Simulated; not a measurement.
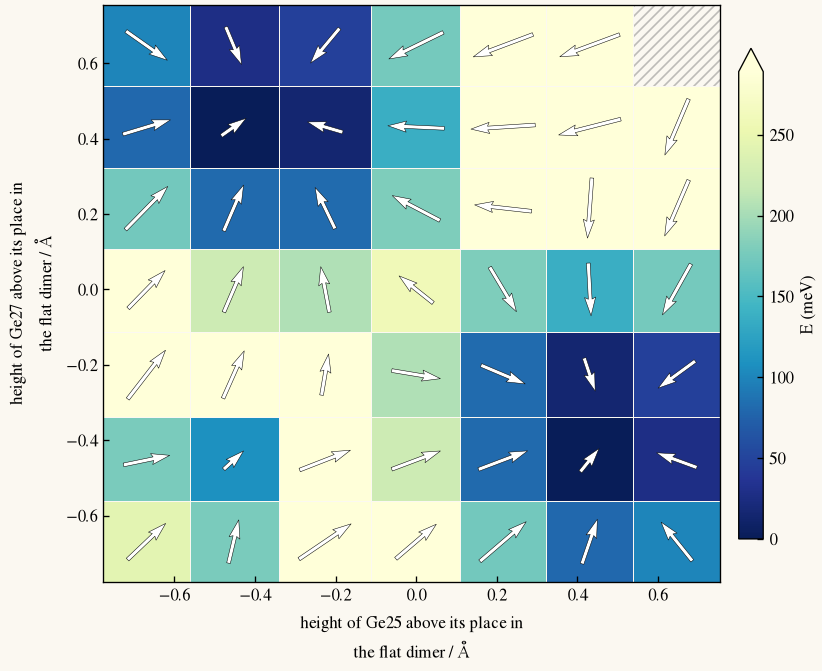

Energy landscape of a Ge(100) slab cut from the Fd-3m phase, its lower face capped with 8 H atoms (36 atoms in the cell). Two atoms of the surface dimers are held at set heights. The first coordinate is: height of Ge25 above its place in the flat dimer; the second: height of Ge27 above its place in the flat dimer. Relaxed at each point: all atoms of the upper layers, but for the two heights. Grid: 7 × 7 points; 27 points were computed and 21 follow by symmetry. At 1 point there is no value. Points are written as (first, second). All energies are given in meV relative to the lowest grid point. All numbers below come from DFT LDA, scalar-relativistic, plane waves, PAW. Settings: cutoff 420 eV, k-mesh 3×3×1, gaussian smearing 0.05 eV, no spin polarisation.

In the figure: one coloured cell a grid point, arrows along the force (downhill), their lengths compressed, one colour for all values above the top of the scale, hatched blanks where no value was computed. 

> Where are the lowest and the highest points?

The lowest grid point is at (−0.453 Å, 0.431 Å). The same energy is found at (0.431 Å, −0.453 Å). Some other grid points that lie below all their computed neighbours, which need not make them true minima: (−0.453 Å, −0.453 Å) (108 meV higher). The highest grid point, (0.431 Å, 0.647 Å), lies 621 meV above the lowest.

Each point was launched as `dft run input.yaml --threads 4 --pin off --max-ram 12288MiB --backend cpu --events-out ev --progress --plain --runs-dir out`. The whole map (27 points run) took 2.3 h on 4 threads of Arm Neoverse V1 (shared host).
